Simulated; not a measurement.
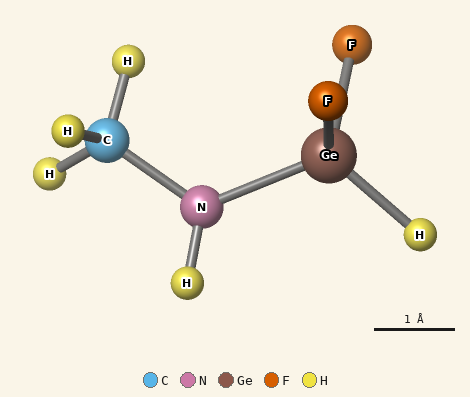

Figure 1. The starting structure (ball-and-stick view, seen at a tilt). Sticks mark near contacts.

## Run report: CH5F2GeN, molecular dynamics (part 1 of 2)

- system: CH5F2GeN
- method: RKS revPBE-d3bjatm/def2-SVP

The geometry comes from this level: PBE0-D4/def2-TZVP.

### The program's output
```
Functional definition: revPBE
  name "revPBE"
  cite "Zhang & Yang, Phys. Rev. Lett. 80, 890 (1998) doi:10.1103/PhysRevLett.80.890"
  cite "Perdew, Burke & Ernzerhof, Phys. Rev. Lett. 77, 3865 (1996) doi:10.1103/PhysRevLett.77.3865"
  parameter kappa = 1.245
  parameter beta = 0.06672455060314922
  exchange = pbe_x(kappa = kappa, mu = beta*pi^2/3)
  correlation = pbe_c(beta = beta)
1267 factors; their error is unknown
mean field evaluation 1: about -64531.3752 eV, gradient 7.5e1 eV
mean field evaluation 2: about -64493.7760 eV, gradient 1.5e2 eV
mean field evaluation 4: about -64541.9084 eV, gradient 1.4e1 eV
mean field evaluation 8: about -64542.2380 eV, gradient 1.8e-1 eV
mean field evaluation 16: about -64542.1587 eV, gradient 2.0e-3 eV
mean field -64542.15869305 eV, -2371.8805837231 hartree, gradient 7.6e-5 eV, S^2 0.000000; 0 other end points of the search recorded, 0 dependent functions left out
the calculation of the forces begins
reference -64542.15873614 eV, -2371.8805853068 hartree; 34, 34 occupied and 79, 79 virtual orbitals, 1267 factors
md step     0: t =     0.00 fs  T =   270.0 K  F+E_penalty+E_count = -64542.60105139 eV  E_kin = 0.349002 eV  (28 SCF iters)
these checks for a lower state are left out or cut short: starts, cluster_reference, orbital_swaps, neighbouring_geometries, increment
1267 factors; their error is unknown
mean field -64542.14547173 eV, -2371.8800978485 hartree, gradient 1.9e-5 eV, S^2 0.000000; 0 other end points of the search recorded, 0 dependent functions left out
the calculation of the forces begins
reference -64542.14551489 eV, -2371.8800994348 hartree; 34, 34 occupied and 79, 79 virtual orbitals, 1267 factors
md step     1: t =     0.50 fs  T =   242.4 K  F+E_penalty+E_count = -64542.58819631 eV  E_kin = 0.313322 eV  (32 SCF iters)
[... from here on the SCF iterations and repeated set-up lines of each step are left out, up to the last step ...]
md step     2: t =     1.00 fs  T =   238.4 K  F+E_penalty+E_count = -64542.57183685 eV  E_kin = 0.308115 eV  (31 SCF iters)
md step     3: t =     1.50 fs  T =   242.1 K  F+E_penalty+E_count = -64542.55558264 eV  E_kin = 0.312920 eV  (32 SCF iters)
md step     4: t =     2.00 fs  T =   232.9 K  F+E_penalty+E_count = -64542.54286122 eV  E_kin = 0.301090 eV  (32 SCF iters)
md step     5: t =     2.50 fs  T =   233.9 K  F+E_penalty+E_count = -64542.53715790 eV  E_kin = 0.302362 eV  (32 SCF iters)
md step     6: t =     3.00 fs  T =   232.1 K  F+E_penalty+E_count = -64542.53691785 eV  E_kin = 0.300051 eV  (31 SCF iters)
md step     7: t =     3.50 fs  T =   215.7 K  F+E_penalty+E_count = -64542.53712355 eV  E_kin = 0.278751 eV  (32 SCF iters)
md step     8: t =     4.00 fs  T =   211.5 K  F+E_penalty+E_count = -64542.53398983 eV  E_kin = 0.273330 eV  (32 SCF iters)
md step     9: t =     4.50 fs  T =   211.5 K  F+E_penalty+E_count = -64542.52622422 eV  E_kin = 0.273387 eV  (32 SCF iters)
md step    10: t =     5.00 fs  T =   203.8 K  F+E_penalty+E_count = -64542.51455576 eV  E_kin = 0.263472 eV  (31 SCF iters)
md step    11: t =     5.50 fs  T =   200.2 K  F+E_penalty+E_count = -64542.50114848 eV  E_kin = 0.258789 eV  (31 SCF iters)
md step    12: t =     6.00 fs  T =   181.5 K  F+E_penalty+E_count = -64542.48943586 eV  E_kin = 0.234585 eV  (31 SCF iters)
md step    13: t =     6.50 fs  T =   165.6 K  F+E_penalty+E_count = -64542.48186569 eV  E_kin = 0.214078 eV  (32 SCF iters)
md step    14: t =     7.00 fs  T =   164.2 K  F+E_penalty+E_count = -64542.47964696 eV  E_kin = 0.212303 eV  (31 SCF iters)
md step    15: t =     7.50 fs  T =   173.6 K  F+E_penalty+E_count = -64542.48349420 eV  E_kin = 0.224347 eV  (33 SCF iters)
md step    16: t =     8.00 fs  T =   182.2 K  F+E_penalty+E_count = -64542.49441037 eV  E_kin = 0.235506 eV  (32 SCF iters)
md step    17: t =     8.50 fs  T =   185.3 K  F+E_penalty+E_count = -64542.51107919 eV  E_kin = 0.239494 eV  (30 SCF iters)
md step    18: t =     9.00 fs  T =   211.2 K  F+E_penalty+E_count = -64542.53091293 eV  E_kin = 0.273035 eV  (31 SCF iters)
md step    19: t =     9.50 fs  T =   252.2 K  F+E_penalty+E_count = -64542.55296673 eV  E_kin = 0.325992 eV  (31 SCF iters)
md step    20: t =    10.00 fs  T =   260.2 K  F+E_penalty+E_count = -64542.57304831 eV  E_kin = 0.336376 eV  (32 SCF iters)
md step    21: t =    10.50 fs  T =   265.2 K  F+E_penalty+E_count = -64542.58638873 eV  E_kin = 0.342804 eV  (32 SCF iters)
md step    22: t =    11.00 fs  T =   261.6 K  F+E_penalty+E_count = -64542.59189325 eV  E_kin = 0.338140 eV  (32 SCF iters)
md step    23: t =    11.50 fs  T =   276.1 K  F+E_penalty+E_count = -64542.59054247 eV  E_kin = 0.356834 eV  (32 SCF iters)
md step    24: t =    12.00 fs  T =   276.4 K  F+E_penalty+E_count = -64542.58426374 eV  E_kin = 0.357304 eV  (32 SCF iters)
md step    25: t =    12.50 fs  T =   274.8 K  F+E_penalty+E_count = -64542.57626721 eV  E_kin = 0.355180 eV  (32 SCF iters)
md step    26: t =    13.00 fs  T =   261.7 K  F+E_penalty+E_count = -64542.56932217 eV  E_kin = 0.338288 eV  (32 SCF iters)
md step    27: t =    13.50 fs  T =   259.0 K  F+E_penalty+E_count = -64542.56608021 eV  E_kin = 0.334774 eV  (32 SCF iters)
md step    28: t =    14.00 fs  T =   276.0 K  F+E_penalty+E_count = -64542.56687262 eV  E_kin = 0.356766 eV  (32 SCF iters)
md step    29: t =    14.50 fs  T =   274.2 K  F+E_penalty+E_count = -64542.56831618 eV  E_kin = 0.354473 eV  (32 SCF iters)
these checks for a lower state are left out or cut short: starts, cluster_reference, orbital_swaps, neighbouring_geometries, increment
1267 factors; their error is unknown
mean field -64542.12932608 eV, -2371.8795045068 hartree, gradient 2.2e-5 eV, S^2 0.000000; 0 other end points of the search recorded, 0 dependent functions left out
the calculation of the forces begins
reference -64542.12936971 eV, -2371.8795061101 hartree; 34, 34 occupied and 79, 79 virtual orbitals, 1267 factors
1267 factors; their error is unknown
mean field evaluation 256: about -64541.8107 eV, gradient 1.5e1 eV
mean field -64542.12932608 eV, -2371.8795045068 hartree, gradient 2.7e-5 eV, S^2 0.000000; 1 other end points of the search recorded, 0 dependent functions left out
the calculation of the forces begins
reference -64542.12936971 eV, -2371.8795061101 hartree; 34, 34 occupied and 79, 79 virtual orbitals, 1267 factors
md step    30: t =    15.00 fs  T =   272.1 K  F+E_penalty+E_count = -64542.56707697 eV  E_kin = 0.351696 eV  (31 SCF iters)
```

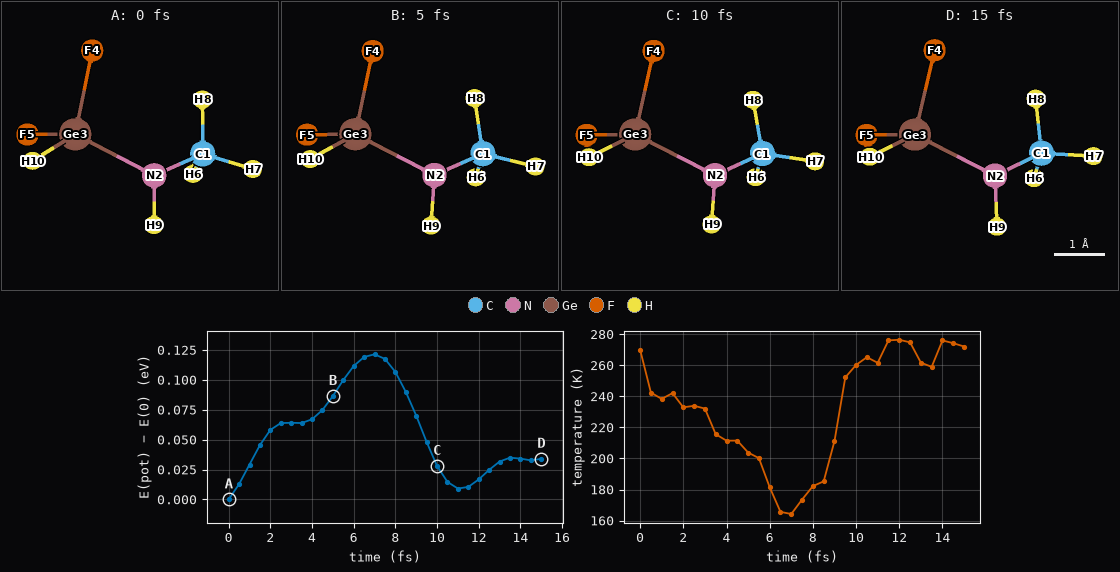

Figure 2. Frames of the molecular dynamics (ball-and-stick, seen at an oblique angle) above the curves, on which the letters mark them. The trajectory kept here has 31 frames over 15 fs. The temperature starts at 270 K, ranges from 164 to 276 K and averages 248 K over the second half. The potential energy ends 0.034 eV above its first value. After an unweighted best fit of the last frame on the first, the root-mean-square displacement is 0.11 Å, and H7 has moved furthest (0.20 Å).

```
Total energy: -64542.56712060 eV, -2371.8955931589 hartree
Atom 0 at    -0.868308    -0.859264     0.693989 Å, force     0.233450    -0.501406    -1.055592 eV/Å
Atom 1 at     0.524798    -0.404078     0.497675 Å, force    -0.124232    -0.047918     0.569743 eV/Å
Atom 2 at     0.882657     0.794156    -0.808007 Å, force     0.079202     0.638096    -0.112662 eV/Å
Atom 3 at     0.285069     0.038391    -2.267897 Å, force    -0.181599     0.016707    -0.197850 eV/Å
Atom 4 at    -0.090370     2.294308    -0.686337 Å, force     0.335346    -0.543119    -0.051921 eV/Å
Atom 5 at    -1.448054    -0.227529     1.369891 Å, force    -0.249095     0.118930     0.734967 eV/Å
Atom 6 at    -0.853829    -1.936935     0.971883 Å, force    -0.166965     0.193282     0.410431 eV/Å
Atom 7 at    -1.466701    -0.850531    -0.259201 Å, force     0.637224     0.145205     0.138904 eV/Å
Atom 8 at     1.067642    -0.330222     1.382995 Å, force    -0.381793     0.002710    -0.611557 eV/Å
Atom 9 at     2.371346     1.170288    -1.036347 Å, force    -0.181539    -0.022488     0.175538 eV/Å
Dipole moment:     0.235637    -0.227493     0.553375 e Å
```

### Trajectory as extended XYZ (Å, eV, eV/Å), 20 of the 31 frames kept, from step=0 to step=30
```
10
Properties=species:S:1:pos:R:3:forces:R:3 step=0 time_fs=0.0 energy=-64542.60105 temperature=270.0
C    -0.9333   -0.8286    0.6775    0.2755   0.0981  -0.0167
N     0.4262   -0.3400    0.5159   -0.0832  -0.3328  -0.1284
Ge    0.8790    0.7888   -0.7982    0.6409  -0.0109   0.2655
F     0.3309    0.0759   -2.2687   -0.3063  -0.4277  -0.8401
F    -0.0205    2.2696   -0.7646   -0.4941   0.8307   0.0355
H    -1.5859   -0.1344    1.2182   -0.4172   0.3513   0.3026
H    -0.9258   -1.7835    1.2087   -0.0489  -0.5251   0.2906
H    -1.3728   -1.0087   -0.3048   -0.2360  -0.0936  -0.5098
H     0.9227   -0.2170    1.3850    0.3674   0.0785   0.5763
H     2.3627    1.1267   -0.8662    0.3020   0.0315   0.0247
10
Properties=species:S:1:pos:R:3:forces:R:3 step=2 time_fs=1.0 energy=-64542.57184 temperature=238.4
C    -0.9322   -0.8300    0.6812    0.7196   0.3237  -0.4691
N     0.4314   -0.3438    0.5124    0.2324  -0.2544   0.4726
Ge    0.8786    0.7891   -0.7997    0.5159   0.0769   0.3330
F     0.3294    0.0770   -2.2664   -0.3558  -0.4696  -0.9439
F    -0.0248    2.2705   -0.7596   -0.4619   0.7701   0.0349
H    -1.5723   -0.1585    1.2377   -0.6917   0.7477   0.4389
H    -0.9352   -1.7738    1.2018    0.0292  -1.0660   0.4389
H    -1.3442   -0.9839   -0.3156   -0.4318  -0.1511  -0.4660
H     0.9492   -0.2098    1.3826    0.0324  -0.0257   0.1242
H     2.3541    1.1330   -0.8807    0.4117   0.0484   0.0364
10
Properties=species:S:1:pos:R:3:forces:R:3 step=3 time_fs=1.5 energy=-64542.55558 temperature=242.1
C    -0.9315   -0.8310    0.6830    0.8511   0.4001  -0.6920
N     0.4343   -0.3459    0.5109    0.3798  -0.2184   0.7428
Ge    0.8785    0.7892   -0.8004    0.4917   0.1456   0.3687
F     0.3286    0.0773   -2.2649   -0.3814  -0.4912  -0.9979
F    -0.0271    2.2714   -0.7572   -0.4353   0.7231   0.0347
H    -1.5674   -0.1677    1.2474   -0.7656   0.8681   0.4640
H    -0.9397   -1.7726    1.1994    0.0604  -1.2275   0.4571
H    -1.3305   -0.9716   -0.3234   -0.4917  -0.1689  -0.3496
H     0.9631   -0.2072    1.3811   -0.1265  -0.0768  -0.0728
H     2.3525    1.1366   -0.8883    0.4176   0.0460   0.0449
10
Properties=species:S:1:pos:R:3:forces:R:3 step=5 time_fs=2.5 energy=-64542.53716 temperature=233.9
C    -0.9299   -0.8335    0.6862    0.9092   0.4541  -0.9631
N     0.4408   -0.3498    0.5081    0.5844  -0.1876   1.1657
Ge    0.8785    0.7894   -0.8015    0.5008   0.3208   0.4196
F     0.3271    0.0775   -2.2620   -0.4265  -0.5278  -1.0919
F    -0.0317    2.2739   -0.7520   -0.3734   0.6096   0.0331
H    -1.5600   -0.1778    1.2701   -0.7273   0.8685   0.3443
H    -0.9473   -1.7793    1.1986    0.1071  -1.2134   0.3334
H    -1.3063   -0.9508   -0.3432   -0.5404  -0.1790   0.0568
H     0.9910   -0.2036    1.3763   -0.3955  -0.1670  -0.3616
H     2.3525    1.1472   -0.9025    0.3616   0.0218   0.0638
10
Properties=species:S:1:pos:R:3:forces:R:3 step=6 time_fs=3.0 energy=-64542.53692 temperature=232.1
C    -0.9287   -0.8347    0.6879    0.8398   0.4157  -0.9426
N     0.4444   -0.3515    0.5070    0.6107  -0.1929   1.2777
Ge    0.8786    0.7894   -0.8019    0.5218   0.4259   0.4294
F     0.3264    0.0774   -2.2607   -0.4429  -0.5401  -1.1256
F    -0.0341    2.2755   -0.7492   -0.3361   0.5404   0.0315
H    -1.5588   -0.1792    1.2831   -0.6053   0.7460   0.1987
H    -0.9496   -1.7880    1.1994    0.1237  -1.0191   0.1934
H    -1.2962   -0.9418   -0.3526   -0.5504  -0.1802   0.2736
H     1.0027   -0.2021    1.3723   -0.4683  -0.1969  -0.4097
H     2.3538    1.1541   -0.9086    0.3069   0.0012   0.0735
10
Properties=species:S:1:pos:R:3:forces:R:3 step=8 time_fs=4.0 energy=-64542.53399 temperature=211.5
C    -0.9262   -0.8371    0.6905    0.6044   0.2950  -0.6694
N     0.4514   -0.3552    0.5053    0.5756  -0.2009   1.3409
Ge    0.8788    0.7896   -0.8027    0.5532   0.6091   0.4273
F     0.3248    0.0767   -2.2589   -0.4663  -0.5509  -1.1658
F    -0.0387    2.2789   -0.7435   -0.2612   0.4033   0.0283
H    -1.5628   -0.1792    1.3094   -0.2493   0.3908  -0.1676
H    -0.9529   -1.8112    1.2008    0.1502  -0.4756  -0.1289
H    -1.2810   -0.9256   -0.3671   -0.5647  -0.1913   0.6132
H     1.0240   -0.2000    1.3612   -0.5368  -0.2400  -0.3733
H     2.3570    1.1666   -0.9217    0.1950  -0.0395   0.0952
10
Properties=species:S:1:pos:R:3:forces:R:3 step=9 time_fs=4.5 energy=-64542.52622 temperature=211.5
C    -0.9248   -0.8385    0.6916    0.4667   0.2217  -0.4930
N     0.4548   -0.3573    0.5046    0.5186  -0.2073   1.3063
Ge    0.8790    0.7897   -0.8031    0.5584   0.6898   0.4229
F     0.3239    0.0761   -2.2581   -0.4750  -0.5522  -1.1777
F    -0.0409    2.2807   -0.7409   -0.2228   0.3343   0.0269
H    -1.5670   -0.1790    1.3216   -0.0528   0.2001  -0.3512
H    -0.9544   -1.8251    1.1999    0.1620  -0.1748  -0.2856
H    -1.2753   -0.9171   -0.3728   -0.5685  -0.2032   0.7436
H     1.0333   -0.2004    1.3544   -0.5315  -0.2507  -0.2982
H     2.3585    1.1721   -0.9282    0.1449  -0.0578   0.1061
```

Cost: the run behind this (10 atoms in its input) took 19 s of wall time on 4 threads of Intel Xeon Platinum 8581C. Launch command: `dft run in.yaml --threads 4 --pin off --events-out ev --progress --plain --max-ram 10444MiB`. The host was shared, so the time is rough. The program was a development build.
